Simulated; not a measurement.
# Ca₃PbO: phonon dispersion

Ca₃PbO, cubic, space group Pm3̄m (No. 221), with a = 4.799 Å. The phonons were computed with PBEsol by linear response on a 2 × 2 × 2 mesh of wavevectors (a plane-wave cutoff of 420 eV and 8 × 8 × 8 k-points), at the computed lattice constants.

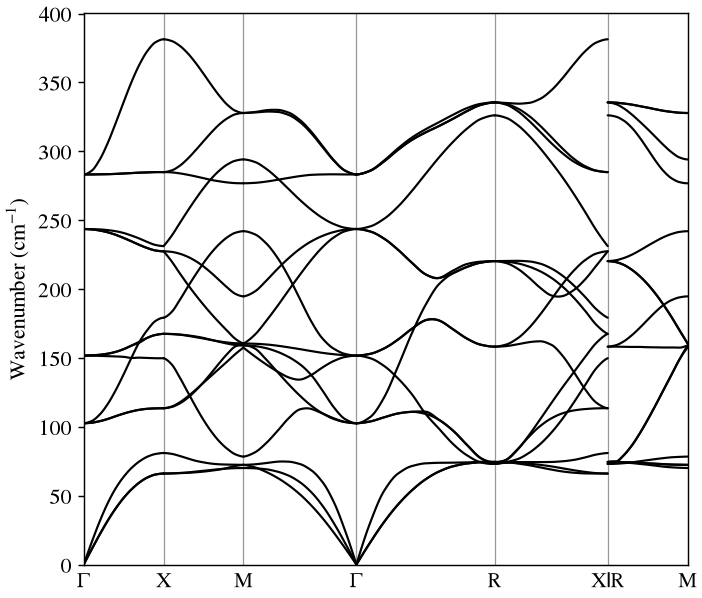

**How many atoms does the primitive cell hold, judging by the number of branches?** Five: there are 15 branches, three for each atom.

**What is the highest frequency on the path, in cm⁻¹ and in THz?** 381 cm⁻¹, which is 11.43 THz.

**What do the slopes of the acoustic branches at Γ tell?** The slopes of the acoustic branches next to Γ give speeds of sound towards X of 3.2 km/s for the two transverse waves and 4.7 km/s for the longitudinal one.

**Which of the acoustic branches coincide along a line from Γ?** Along Γ–X, for example, the two lowest branches coincide: they are the transverse acoustic pair, which reaches 66.1 cm⁻¹ at X.

Run time: 4.4 min on 4 threads of Arm Neoverse V1, shared host (DFPT phonons, PBEsol, Ca3PbO, 5 atoms, k-mesh 8×8×8, cutoff 420 eV, q-mesh 2×2×2).
